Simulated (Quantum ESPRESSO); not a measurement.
# Phonons of Li₂O with LDA and PBE

Li₂O in the cubic space group Fm3̄m. Each set was computed in Quantum ESPRESSO at the lattice constants that its functional gives at zero pressure. Both runs share their settings: phonons by linear response on a 4 × 4 × 4 mesh of wavevectors (a plane-wave cutoff of 1252 eV and 8 × 8 × 8 k-points).

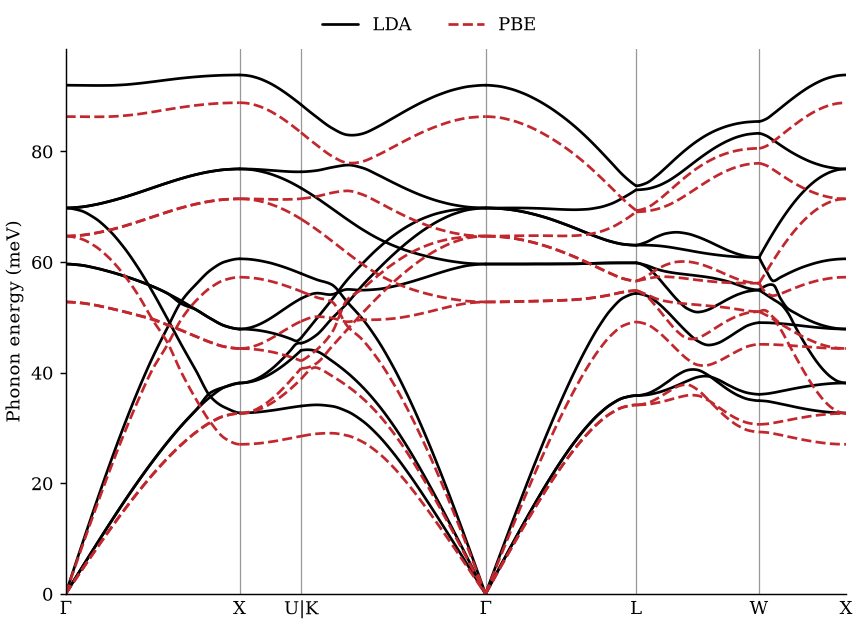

```
functional  lattice constants  highest frequency on the path
       LDA        a = 4.491 Å                       93.8 meV
       PBE        a = 4.622 Å                       88.8 meV
```

The larger the cell, the lower the top of the spectrum: from LDA to PBE the volume grows by 9.0 % and the highest frequency falls by 5.4 %. At X the lowest branch lies at 32.7 meV (LDA) and 27.1 meV (PBE).

Measured cost of this study's runs, whether or not they are used above (Li2O, 3 atoms, k-mesh 8×8×8, cutoff 92 Ry), on shared hosts:

| program | run | level | q-mesh | hardware | wall time |
| --- | --- | --- | --- | --- | --- |
| Quantum ESPRESSO's pw.x | SCF | LDA | – | 4 MPI ranks of Arm Neoverse V1 | 4 s |
| Quantum ESPRESSO's ph.x | phonons by linear response | LDA | 4×4×4 | 4 MPI ranks of Arm Neoverse V1 | 28 min |
| Quantum ESPRESSO's matdyn.x | phonon dispersion | LDA | 4×4×4 | 1 thread of Arm Neoverse V1 | 0.5 s |
| Quantum ESPRESSO's pw.x | SCF | PBE | – | 4 MPI ranks of Arm Neoverse V1 | 4.6 s |
| Quantum ESPRESSO's ph.x | phonons by linear response | PBE | 4×4×4 | 4 MPI ranks of Arm Neoverse V1 | 30 min |
| Quantum ESPRESSO's matdyn.x | phonon dispersion | PBE | 4×4×4 | 1 thread of Arm Neoverse V1 | 0.51 s |

Each time is that of one step. Some steps read the files of earlier runs, which need not all be listed here.

[This study's Quantum ESPRESSO runs used version 7.5.]
